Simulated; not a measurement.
# K2MoO4 (C2/m): V_O (site 2), q = −1

Wanted: the geometry of V_O (site 2) at charge −1 in K2MoO4 (C2/m), and the states that it brings. We take a cell of 56 host atoms with 1 O taken out.

Program: an electronic-structure code. Level of theory: plane-wave PAW DFT, PBEsol and r2SCAN; relaxation and single points of a defect supercell at fixed charge in a uniform background. Results are calculated unless marked as measured.

### 1. The structure

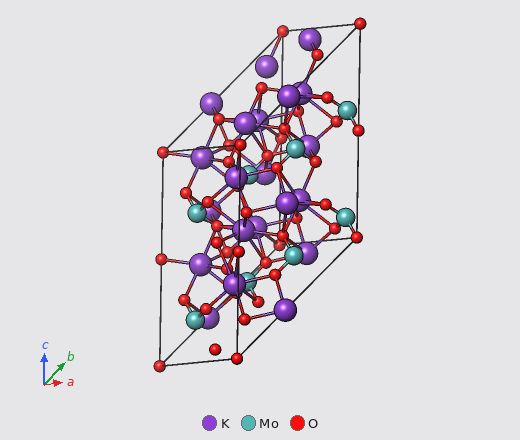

Start, viewed slightly off an axis; potassium purple, molybdenum teal, oxygen red. Bonds to atoms that aren't drawn are left out. Some periodic images of atoms are drawn too.

The cell holds 55 atoms: 16 K, 8 Mo and 31 O. Its edges and angles: a = 9.638 Å, b = 11.282 Å, c = 13.703 Å, α = 44.1°, β = 91.4°, γ = 81.4°. It derives from K2MoO4 (space group C2/m). Nearest the centre at fractional (0.637, 0.725, 0.363): Mo23 at 1.77 Å, K15 at 2.65 Å, K11 at 2.75 Å, O36 at 2.90 Å, O29 at 2.90 Å, O54 at 2.94 Å, K5 at 3.19 Å, K8 at 3.19 Å. The cell carries charge −1.

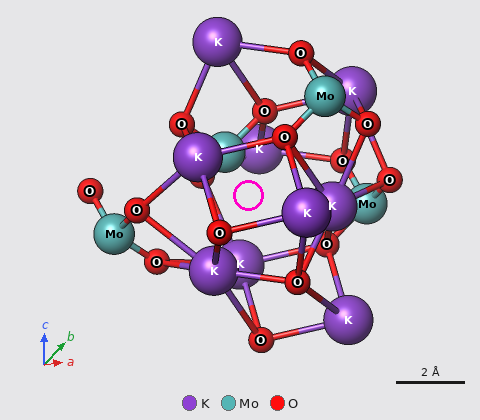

The atoms within 5 Å of the centre. A ring marks the centre wherever it is empty.

The host's dielectric constants go in as inputs: (2.71, 2.75, 2.72) for the electrons alone, principal values (5.40, 6.49, 13.84) with the ions, from a response run on this crystal (DFPT, PBEsol) at that run's own cell.

The cell's shortest repeat is 9.6 Å.

The total moment is held at 1 μB.

### 2. Relaxing the atoms, PBEsol

Each atom starts 0.05 Å or so off its site in a random direction: a symmetric start keeps its symmetry, and would miss off-centre moves and Jahn–Teller distortions. Forces are taken at one point at (¼, ¼, ¼). The cell holds 1 electron more than the neutral one, with a uniform background that keeps it neutral on the whole. The electron count is odd, so at least one spin is unpaired; this run locks the moment at 1 μB.

Input file qm1_M1.relax/input.yaml:

```yaml
crystal:
  lattice:
    - [-3.24276049, 6.0559037, 6.76040207]
    - [9.04886798, 0.0, 6.73828767]
    - [12.29162847, 6.0559037, -0.0221144]
  atoms:
    - { symbol: K, position: [0.13761593, 0.62723073, 0.36238407] }
    - { symbol: K, position: [0.13761593, 0.62723073, 0.86238407] }
    - { symbol: K, position: [0.63761593, 0.12723073, 0.36238407] }
    - { symbol: K, position: [0.63761593, 0.12723073, 0.86238407] }
    - { symbol: K, position: [0.36238407, 0.87276927, 0.13761593] }
    - { symbol: K, position: [0.36238407, 0.87276927, 0.63761593] }
    - { symbol: K, position: [0.86238407, 0.37276927, 0.13761593] }
    - { symbol: K, position: [0.86238407, 0.37276927, 0.63761593] }
    - { symbol: K, position: [0.20372179, 0.04731594, 0.29627821] }
    - { symbol: K, position: [0.20372179, 0.04731594, 0.79627821] }
    - { symbol: K, position: [0.70372179, 0.54731594, 0.29627821] }
    - { symbol: K, position: [0.70372179, 0.54731594, 0.79627821] }
    - { symbol: K, position: [0.29627821, 0.45268406, 0.20372179] }
    - { symbol: K, position: [0.29627821, 0.45268406, 0.70372179] }
    - { symbol: K, position: [0.79627821, 0.95268406, 0.20372179] }
    - { symbol: K, position: [0.79627821, 0.95268406, 0.70372179] }
    - { symbol: Mo, position: [0.47504714, 0.29941831, 0.02495286] }
    - { symbol: Mo, position: [0.47504714, 0.29941831, 0.52495286] }
    - { symbol: Mo, position: [0.97504714, 0.79941831, 0.02495286] }
    - { symbol: Mo, position: [0.97504714, 0.79941831, 0.52495286] }
    - { symbol: Mo, position: [0.02495286, 0.20058169, 0.47504714] }
    - { symbol: Mo, position: [0.02495286, 0.20058169, 0.97504714] }
    - { symbol: Mo, position: [0.52495286, 0.70058169, 0.47504714] }
    - { symbol: Mo, position: [0.52495286, 0.70058169, 0.97504714] }
    - { symbol: O, position: [0.41436176, 0.51096924, 0.34694589] }
    - { symbol: O, position: [0.41436176, 0.51096924, 0.84694589] }
    - { symbol: O, position: [0.91436176, 0.01096924, 0.34694589] }
    - { symbol: O, position: [0.91436176, 0.01096924, 0.84694589] }
    - { symbol: O, position: [0.34694589, 0.72772311, 0.41436176] }
    - { symbol: O, position: [0.34694589, 0.72772311, 0.91436176] }
    - { symbol: O, position: [0.84694589, 0.22772311, 0.41436176] }
    - { symbol: O, position: [0.84694589, 0.22772311, 0.91436176] }
    - { symbol: O, position: [0.08563824, 0.98903076, 0.15305411] }
    - { symbol: O, position: [0.08563824, 0.98903076, 0.65305411] }
    - { symbol: O, position: [0.58563824, 0.48903076, 0.15305411] }
    - { symbol: O, position: [0.58563824, 0.48903076, 0.65305411] }
    - { symbol: O, position: [0.15305411, 0.77227689, 0.08563824] }
    - { symbol: O, position: [0.15305411, 0.77227689, 0.58563824] }
    - { symbol: O, position: [0.65305411, 0.27227689, 0.08563824] }
    - { symbol: O, position: [0.65305411, 0.27227689, 0.58563824] }
    - { symbol: O, position: [0.13656592, 0.22467252, 0.36343408] }
    - { symbol: O, position: [0.13656592, 0.22467252, 0.86343408] }
    - { symbol: O, position: [0.63656592, 0.72467252, 0.86343408] }
    - { symbol: O, position: [0.36343408, 0.27532748, 0.13656592] }
    - { symbol: O, position: [0.36343408, 0.27532748, 0.63656592] }
    - { symbol: O, position: [0.86343408, 0.77532748, 0.13656592] }
    - { symbol: O, position: [0.86343408, 0.77532748, 0.63656592] }
    - { symbol: O, position: [0.47534799, 0.14239928, 0.02465201] }
    - { symbol: O, position: [0.47534799, 0.14239928, 0.52465201] }
    - { symbol: O, position: [0.97534799, 0.64239928, 0.02465201] }
    - { symbol: O, position: [0.97534799, 0.64239928, 0.52465201] }
    - { symbol: O, position: [0.02465201, 0.35760072, 0.47534799] }
    - { symbol: O, position: [0.02465201, 0.35760072, 0.97534799] }
    - { symbol: O, position: [0.52465201, 0.85760072, 0.47534799] }
    - { symbol: O, position: [0.52465201, 0.85760072, 0.97534799] }
  host:
    repeats: [1, 1, 1]
    atoms:
      - { symbol: K, position: [0.13761593, 0.62723073, 0.36238407] }
      - { symbol: K, position: [0.13761593, 0.62723073, 0.86238407] }
      # ... 54 more atoms of the perfect host
total_charge: -1
basis:
  ecutwfc: 420
  xc_grid: 2
hamiltonian:
  xc: pbesol
kpoints:
  mp_grid: { grid: [1, 1, 1], shift: [0.25, 0.25, 0.25] }
magnetization:
  spin_polarized: true
  initial_magnetization: 1
  spin_locking: { lock_magnetization: hard }
scf:
  occupations: { method: fixed }
  max_iter: 60
output:
  forces: true
  charged_corrections:
    epsilon: [2.71, 2.75, 2.72]
    static_epsilon: [[6.43, 0.0, -0.24], [0.0, 13.84, 0.0], [-0.24, 0.0, 5.46]]
    defect_position: [0.636566, 0.724673, 0.363434]
relax:
  f_tol: 0.02
  max_steps: 80
  random_displacement: { amplitude: 0.05, seed: 2632 }
checkpoint:
  write: "../qm1_M1.relax.run"
  compress: false
  write_wavefunctions: true
  write_every: 100000
```

Run with:

```bash
$ dft run input.yaml --threads 4 --pin off --max-ram 7536MiB --backend cpu --events-out ev --progress --plain --runs-dir out
```

Numbers of over 12 decimals in the logs are rounded to 6 here.

Log:

```text
[... repeated set-up lines and file paths are left out, and long positions are rounded to six places ...]
Engine: dft, aarch64-unknown-linux-gnu
Pseudopotentials: kind: paw
Pseudopotential: K, paw, valence charge 9, recommended cutoff 420 eV (normal), K.paw
Pseudopotential: Mo, paw, valence charge 14, recommended cutoff 420 eV (normal), Mo.paw
Pseudopotential: O, paw, valence charge 6, recommended cutoff 420 eV (normal), O.paw
Functional definition: PBEsol
  exchange = pbesol_x
  correlation = pbesol_c
Crystal: 55 atoms, lattice volume = 1005.578 Å³
Basis set: ecut = 420 eV, 19613 PW (Γ), exchange–correlation on 144×160×192 points (8 copies of the dense FFT grid, shifted against one another)
Bands: 277, of which v1, the nominal top of the filled ones, is band 222 counted from 1 (221 counted from 0)
Symmetry: 1 space group operations
k-points: 1
Non-local potential: K, projectors of the file, l = 0: 3, l = 1: 2, l = 2: 2
Non-local potential: Mo, projectors of the file, l = 0: 3, l = 1: 2, l = 2: 2, l = 3: 1
Non-local potential: O, projectors of the file, l = 0: 2, l = 1: 2, l = 2: 1
PAW form: soft (Blöchl's): semilocal exchange-correlation on the pseudo side does not see the compensation charge
PAW frozen core: K, regenerated for the run's functional, and the local potential with it (the file was generated under x = pbe(κ = 0.804, μ = 0.219515), c = pbe(β = 0.066725))
PAW frozen core: Mo, regenerated for the run's functional, and the local potential with it (the file was generated under x = pbe(κ = 0.804, μ = 0.219515), c = pbe(β = 0.066725))
PAW frozen core: O, regenerated for the run's functional, and the local potential with it (the file was generated under x = pbe(κ = 0.804, μ = 0.219515), c = pbe(β = 0.066725))
PAW one-centre angular grid: K, 110 points (default); XC on 64 Gauss nodes
PAW one-centre angular grid: Mo, 590 points (default); XC on 64 Gauss nodes
PAW one-centre angular grid: O, 110 points (default); XC on 64 Gauss nodes
Initial density: superposition of atomic densities (chi_scale 0.1, normalization cell, long waves kept (reshape's long-wave potential 0.25 eV rms))
Starting moments: Σ|m| = 1 μB on 55 of 55 sites
Initial wavefunctions: pseudopotential atomic-orbital guess
Functional: x = pbesol(κ = 0.804, μ = 0.123457), c = pbesol(β = 0.046)
SCF iter   1: F=—  HF=-80910.481806 eV  |F-HF|=—  |Δ(HF+E_count)|=         —  Δρ=4.95e-2 (↑4.92e-2 ↓4.95e-2)  dr2=2.33e2  dr2_m=2.45e-2  M=1.000 μB ∫|m|=1.015 μB  β_m=0.30  ethr=3.10e-3  ⟨swp⟩=6.0  Hψ=1636  notcnv=0  defer=106
preconditioner: auto → Resta (q_TF=auto, 2.380 Å⁻¹)  ε∞=3.4  [insulator: Δε(μ)=0.175 eV  Ē_g=14.167 eV  n_scr=232 (ndim 8)  ℏωp=21.8 eV  f_vac=0.002  ε∞_Penn≈3.4]
spin=Collinear: Resta preconditioning applied to the charge; magnetization (m = ρ↑ − ρ↓) channel mixes plain (no charge-response kernel on spin).
SCF iter   2: F=—  HF=-80863.304197 eV  |F-HF|=—  |Δ(HF+E_count)|=    4.72e1  Δρ=2.55e-2 (↑2.55e-2 ↓2.52e-2)  dr2=5.06e1  dr2_m=1.75e-1  M=1.000 μB ∫|m|=1.067 μB  β_m=0.39  ethr=3.10e-3  ⟨swp⟩=4.0  Hψ=1279  notcnv=0  defer=106
SCF iter   3: F=—  HF=-80850.771101 eV  |F-HF|=—  |Δ(HF+E_count)|=    1.25e1  Δρ=1.71e-2 (↑1.71e-2 ↓1.10e-2)  dr2=1.18e1  dr2_m=3.54e-1  M=1.000 μB ∫|m|=1.097 μB  β_m=0.43  ethr=3.10e-3  ⟨swp⟩=5.5  Hψ=1778  notcnv=0  defer=103
SCF iter   4: F=—  HF=-80849.558793 eV  |F-HF|=—  |Δ(HF+E_count)|=    1.21e0  Δρ=1.16e-2 (↑1.16e-2 ↓7.25e-3)  dr2=6.70e0  dr2_m=1.52e-1  M=1.000 μB ∫|m|=1.080 μB  β_m=0.41  ethr=2.67e-3  ⟨swp⟩=4.0  Hψ=1077  notcnv=0  defer=100
SCF iter   5: F=—  HF=-80848.748636 eV  |F-HF|=—  |Δ(HF+E_count)|=   8.10e-1  Δρ=1.02e-2 (↑1.02e-2 ↓3.79e-3)  dr2=2.71e0  dr2_m=1.92e-1  M=1.000 μB ∫|m|=1.139 μB  β_m=0.57  ethr=1.51e-3  ⟨swp⟩=2.0  Hψ=663  notcnv=0  defer=103
SCF iter   6: F=—  HF=-80848.793801 eV  |F-HF|=—  |Δ(HF+E_count)|=   4.52e-2  Δρ=7.34e-3 (↑7.34e-3 ↓3.15e-3)  dr2=2.32e0  dr2_m=7.50e-2  M=1.000 μB ∫|m|=1.092 μB  β_m=0.48  ethr=6.11e-4  ⟨swp⟩=4.0  Hψ=1233  notcnv=0  defer=106
SCF iter   7: F=—  HF=-80848.579041 eV  |F-HF|=—  |Δ(HF+E_count)|=   2.15e-1  Δρ=7.73e-3 (↑7.73e-3 ↓1.95e-3)  dr2=1.38e0  dr2_m=1.20e-1  M=1.000 μB ∫|m|=1.115 μB  β_m=0.46  ethr=5.23e-4  ⟨swp⟩=3.5  Hψ=655  notcnv=0  defer=105
SCF iter   8: F=—  HF=-80848.606778 eV  |F-HF|=—  |Δ(HF+E_count)|=   2.77e-2  Δρ=8.62e-3 (↑8.62e-3 ↓1.07e-3)  dr2=2.08e0  dr2_m=1.60e-1  M=1.000 μB ∫|m|=1.146 μB  β_m=0.38  ethr=3.12e-4  ⟨swp⟩=2.0  Hψ=666  notcnv=0  defer=106
SCF iter   9: F=—  HF=-80848.525446 eV  |F-HF|=—  |Δ(HF+E_count)|=   8.13e-2  Δρ=6.57e-3 (↑6.57e-3 ↓6.19e-4)  dr2=1.23e0  dr2_m=9.58e-2  M=1.000 μB ∫|m|=1.111 μB  β_m=0.65  ethr=3.12e-4  ⟨swp⟩=2.5  Hψ=465  notcnv=0  defer=107
SCF iter  10: F=—  HF=-80848.535395 eV  |F-HF|=—  |Δ(HF+E_count)|=   9.95e-3  Δρ=4.64e-3 (↑4.64e-3 ↓5.51e-4)  dr2=6.22e-1  dr2_m=5.00e-2  M=1.000 μB ∫|m|=1.117 μB  β_m=0.64  ethr=2.78e-4  ⟨swp⟩=4.5  Hψ=1410  notcnv=0  defer=105
SCF iter  11: F=—  HF=-80848.546837 eV  |F-HF|=—  |Δ(HF+E_count)|=   1.14e-2  Δρ=6.37e-3 (↑6.37e-3 ↓5.66e-4)  dr2=1.11e0  dr2_m=8.89e-2  M=1.000 μB ∫|m|=1.114 μB  β_m=0.41  ethr=1.40e-4  ⟨swp⟩=4.5  Hψ=549  notcnv=0  defer=109
SCF iter  12: F=—  HF=-80848.518302 eV  |F-HF|=—  |Δ(HF+E_count)|=   2.85e-2  Δρ=4.33e-3 (↑4.33e-3 ↓2.70e-4)  dr2=5.04e-1  dr2_m=4.29e-2  M=1.000 μB ∫|m|=1.100 μB  β_m=0.36  ethr=1.40e-4  ⟨swp⟩=3.0  Hψ=609  notcnv=0  defer=105
SCF iter  13: F=—  HF=-80848.507183 eV  |F-HF|=—  |Δ(HF+E_count)|=   1.11e-2  Δρ=1.99e-3 (↑1.99e-3 ↓2.12e-4)  dr2=1.17e-1  dr2_m=9.31e-3  M=1.000 μB ∫|m|=1.083 μB  β_m=0.60  ethr=1.14e-4  ⟨swp⟩=2.5  Hψ=463  notcnv=0  defer=104
SCF iter  14: F=—  HF=-80848.527117 eV  |F-HF|=—  |Δ(HF+E_count)|=   1.99e-2  Δρ=6.23e-3 (↑6.23e-3 ↓3.57e-4)  dr2=1.10e0  dr2_m=8.77e-2  M=1.000 μB ∫|m|=1.110 μB  β_m=0.42  ethr=2.63e-5  ⟨swp⟩=8.5  Hψ=651  notcnv=0  defer=107  recentre
SCF iter  15: F=—  HF=-80848.505965 eV  |F-HF|=—  |Δ(HF+E_count)|=   2.12e-2  Δρ=5.16e-4 (↑5.16e-4 ↓9.76e-5)  dr2=5.50e-3  dr2_m=6.07e-4  M=1.000 μB ∫|m|=1.077 μB  β_m=0.50  ethr=2.63e-5  ⟨swp⟩=6.0  Hψ=633  notcnv=0  defer=107
SCF iter  16: F=—  HF=-80848.506093 eV  |F-HF|=—  |Δ(HF+E_count)|=   1.28e-4  Δρ=3.68e-4 (↑3.68e-4 ↓1.04e-4)  dr2=3.27e-3  dr2_m=3.07e-4  M=1.000 μB ∫|m|=1.078 μB  β_m=0.48  ethr=1.24e-6  ⟨swp⟩=4.0  Hψ=770  notcnv=0  defer=107
SCF iter  17: F=—  HF=-80848.506070 eV  |F-HF|=—  |Δ(HF+E_count)|=   2.38e-5  Δρ=2.27e-4 (↑2.27e-4 ↓4.99e-5)  dr2=1.43e-3  dr2_m=1.10e-4  M=1.000 μB ∫|m|=1.079 μB  β_m=0.44  ethr=7.38e-7  ⟨swp⟩=3.5  Hψ=654  notcnv=0  defer=107
[...]
relax step   5: F+E_penalty+E_count = -80850.09495814 eV  Δ(F+E_penalty+E_count) = -3.809e-2 eV  max|allowed force component| = 5.532e-2 eV/Å  Δτ_max = 0.0847 Å  (21 SCF iters, accepted)
relax step   6: F+E_penalty+E_count = -80850.09712181 eV  Δ(F+E_penalty+E_count) = -2.164e-3 eV  max|allowed force component| = 3.554e-2 eV/Å  Δτ_max = 0.0772 Å  (19 SCF iters, accepted)
relax step   7: F+E_penalty+E_count = -80850.09843570 eV  Δ(F+E_penalty+E_count) = -1.314e-3 eV  max|allowed force component| = 9.934e-2 eV/Å  Δτ_max = 0.0536 Å  (18 SCF iters, accepted)
relax step   8: F+E_penalty+E_count = -80850.09907718 eV  Δ(F+E_penalty+E_count) = -6.415e-4 eV  max|allowed force component| = 1.034e-1 eV/Å  Δτ_max = 0.0282 Å  (17 SCF iters, dr2 threshold 4.07e-6 eV, accepted)
relax step   9: F+E_penalty+E_count = -80850.09911392 eV  Δ(F+E_penalty+E_count) = -3.674e-5 eV  max|allowed force component| = 2.775e-2 eV/Å  Δτ_max = 0.0233 Å  (14 SCF iters, dr2 threshold 1.07e-5 eV, accepted)
relax step  10: F+E_penalty+E_count = -80850.09953080 eV  Δ(F+E_penalty+E_count) = -4.169e-4 eV  max|allowed force component| = 2.758e-2 eV/Å  Δτ_max = 0.0210 Å  (16 SCF iters, accepted)
relax step  11: F+E_penalty+E_count = -80850.09972658 eV  Δ(F+E_penalty+E_count) = -1.958e-4 eV  max|allowed force component| = 2.491e-2 eV/Å  Δτ_max = 0.0111 Å  (15 SCF iters, accepted)
relax step  12: F+E_penalty+E_count = -80850.09978587 eV  Δ(F+E_penalty+E_count) = -5.929e-5 eV  max|allowed force component| = 1.267e-2 eV/Å  Δτ_max = 0.0043 Å  (10 SCF iters, dr2 threshold 5.06e-7 eV, accepted)
iter 1 solved again at ethr=1.01e-11 eV; its pass at ethr=3.10e-3 eV (dr2=4.48e-8 eV) is discarded
SCF iter   1: F=—  HF=-80850.099786 eV  |F-HF|=—  |Δ(HF+E_count)|=         —  Δρ=1.14e-6 (↑1.14e-6 ↓7.95e-7)  dr2=4.41e-8  dr2_m=1.83e-9  M=1.000 μB ∫|m|=1.084 μB  β_m=0.30  ethr=1.01e-11  ⟨swp⟩=1.0  Hψ=1350  notcnv=0  defer=78
SCF iter   2: F=—  HF=-80850.099786 eV  |F-HF|=—  |Δ(HF+E_count)|=   1.54e-8  Δρ=7.43e-6 (↑7.43e-6 ↓5.63e-7)  dr2=1.55e-6  dr2_m=1.25e-7  M=1.000 μB ∫|m|=1.084 μB  β_m=0.19  ethr=9.96e-12  ⟨swp⟩=3.0  Hψ=1007  notcnv=0  recentre
SCF iter   3: F=—  HF=-80850.099786 eV  |F-HF|=—  |Δ(HF+E_count)|=   8.70e-9  Δρ=4.45e-6 (↑4.45e-6 ↓6.00e-7)  dr2=5.67e-7  dr2_m=4.40e-8  M=1.000 μB ∫|m|=1.084 μB  β_m=0.14  ethr=9.96e-12  ⟨swp⟩=2.0  Hψ=595  notcnv=0  defer=78
SCF iter   4: F=-80850.099786 eV  HF=-80850.099786 eV  |F-HF|=2.02e-9  |Δ(HF+E_count)|=   1.14e-9  Δρ=5.20e-7 (↑5.20e-7 ↓3.96e-7)  dr2=1.15e-8  dr2_m=3.59e-10  M=1.000 μB ∫|m|=1.084 μB  ethr=9.96e-12  ⟨swp⟩=1.0  Hψ=1040  notcnv=0
SCF 13 converged in 4 iterations: F = -80850.099786 eV  dr2 = 1.15e-8
relax step  13: F+E_penalty+E_count = -80850.09978589 eV  Δ(F+E_penalty+E_count) = -1.995e-8 eV  max|allowed force component| = 1.281e-2 eV/Å  Δτ_max = 0.0000 Å  (4 SCF iters, accepted)
NSCF: frozen V_eff on 1 k-points
the band table was solved once a step of the walk had ended and its energy, with any forces and stress, was formed, with the checks that follow a solve (2292 applications of the Hamiltonian). They found nothing against the state; [...]
SCF converged after 4 iterations
Magnetization: 1.0000 μB (222.0000 up, 221.0000 down)
Absolute magnetization: 1.0897 μB (∫|ρ↑−ρ↓|, with the PAW one-centre terms)
Spin contamination: 0.0017 ħ² per cell (⟨S²⟩ above its minimum at these occupations)
Per-site moments (μB) at R_I (Å): [(0.000658952, 1.118132), (0.000731179, 1.105141), (0.00104217, 1.070119), [... 52 left out ...]
Free energy (F): -80850.099786 eV
Harris-Foulkes:  -80850.099786 eV  (|F-HF|=2.02e-9)
Internal energy: -80850.099786 eV  (E = F + TS)
E sigma→0 (E₀):  -80850.099786 eV
Fermi energy:    7.801794 (↑ 7.801794, ↓ 6.374255) eV
--- Per-component energies (eV) ---
  E_band       = -4226.705109
  E_kinetic    = 12980.902203
  E_local      = -36221.704892  (includes V_loc(G=0)·N_el)
  E_nonlocal   = 2861.505301
  E_hartree    = 13104.121118
  E_xc         = -5845.800168
  E_vxc        = -7332.252695  (∫ρ·V_xc dr)
  E_paw        = -42049.581338  (= ΣΔE_a)
  E_vpaw       = -2723.473494  (= ΣTr[D̂ρ^β])
  E_aug_tail   = 0.076125  (compensation charges beyond the density's cutoff)
  E_ewald      = -25684.112617
  E_core_change = 4.494482  (= ΣΔE_core)
  E_smearing   = -0.000000  (= −TS)
  E_closure    = -0.000000  (closes the sum)
  E_deformation_potential = -12.972545  (in the stress; not in F)
  Σ components = -80850.099786   (vs F -80850.099786, Δ=0.00e0)
--- Forces (eV/Å), atoms counted from 1 ---
  atom   1  K     -0.00001207    -0.00164534     0.00006736
  atom   2  K     -0.00039052     0.00083383     0.00027634
  [... 2 atoms left out ...]
  atom   5  K     -0.00106148    -0.00098589     0.00018674
  [... 2 atoms left out ...]
  atom   8  K     -0.00216816     0.00146940     0.00079404
  [... 2 atoms left out ...]
  atom  11  K      0.00185404    -0.00018237     0.00183637
  [... 3 atoms left out ...]
  atom  15  K     -0.00204360     0.00040081    -0.00031787
  [... 7 atoms left out ...]
  atom  23  Mo     0.01281345    -0.00889280    -0.00379013
  [... 5 atoms left out ...]
  atom  29  O     -0.00354037     0.00280567     0.00119579
  [... 6 atoms left out ...]
  atom  36  O     -0.00177960     0.00255764    -0.00153780
  [... 11 atoms left out ...]
  atom  48  O      0.00283859    -0.00007149     0.00216856
  [... 2 atoms left out ...]
  atom  51  O     -0.00095748    -0.00192379    -0.00166051
  [... 2 atoms left out ...]
  atom  54  O     -0.00231952     0.00322749     0.00244688
  [... 1 atom left out ...]
  max |Σ_I F_I| component: 3.80e-5 eV/Å
--- Charged-cell corrections in eV (Makov–Payne, q = -1.000 e, ε = [[6.430, 0.000, -0.240], [0.000, 13.840, 0.000], [-0.240, 0.000, 5.460]]) ---
  F (periodic)     = -80850.099786  (uncorrected; the corrections below are reported, never added to it)
  E_corr1          = +0.250368  (monopole, q²α_M/2ε̄L, of the cell on which ε is isotropic)
  F Makov-Payne    = -80849.849418  (F + E_corr1; no measured alignment; for a localised charge, not one spread in a band: unchecked)
  no potential alignment in this run, which stands beside a crystal: run the host's input off dft write-host-input, and read the two finished runs by dft place-levels (neither reads a slab, a wire or a sheet, whose cell leaves a vacuum)
--- Band table (eV) ---
  k-point 0 ↑: bands = ["-56.7144", "-56.6593", "-56.6486", "-56.6436", [... 269 left out ...] "11.7794", "11.8368", "11.8981", "11.9330"]
  k-point 0 ↓: bands = ["-56.6985", "-56.6033", "-56.5999", "-56.5980", [... 269 left out ...] "11.7946", "11.8499", "11.9093", "11.9440"]
--- Relaxed structure (13 steps of the walk, 12 accepted, 0 SCFs on fresh bases) ---
  F+E_penalty+E_count = -80850.09978589 eV   max|allowed force component| = 1.281e-2 eV/Å
  atoms:
    - { symbol: K, position: [0.143606, 0.626936, 0.364649] }
    - { symbol: K, position: [0.135103, 0.628723, 0.860147] }
    [... 2 atoms left out ...]
    - { symbol: K, position: [0.354516, 0.882965, 0.128113] }
    [... 2 atoms left out ...]
    - { symbol: K, position: [0.866971, 0.368588, 0.642876] }
    [... 2 atoms left out ...]
    - { symbol: K, position: [0.701434, 0.542357, 0.298374] }
    [... 3 atoms left out ...]
    - { symbol: K, position: [0.792056, 0.951938, 0.207345] }
    [... 7 atoms left out ...]
    - { symbol: Mo, position: [0.517709, 0.706902, 0.482683] }
    [... 5 atoms left out ...]
    - { symbol: O, position: [0.355697, 0.753895, 0.384997] }
    [... 6 atoms left out ...]
    - { symbol: O, position: [0.604102, 0.486846, 0.645668] }
    [... 11 atoms left out ...]
    - { symbol: O, position: [0.477303, 0.144877, 0.019813] }
    [... 2 atoms left out ...]
    - { symbol: O, position: [0.981682, 0.638060, 0.526161] }
    [... 2 atoms left out ...]
    - { symbol: O, position: [0.528142, 0.855255, 0.492705] }
    [... 1 atom left out ...]
```

The job ended after 9.3 min (4 threads of Arm Neoverse V1, shared host; peak memory 3.2 GiB).

[end of part 1 of 2]

[Logs are printed without paths, hosts, clocks, repeated set-up lines and the standing remarks that a program may print on its own settings, such as how far it seeks lower states.]

[Hosts, paths, dates, database ids (printed as entryN), source tags and the programs' standing remarks are cut or masked in the printed files.]

[A defect's name tells the site on which it was built; relaxed atoms can leave that site.]

[For some hosts the program warned that the k-mesh of the response run may be too coarse for force constants and the static dielectric constant; such warnings are not shown here.]
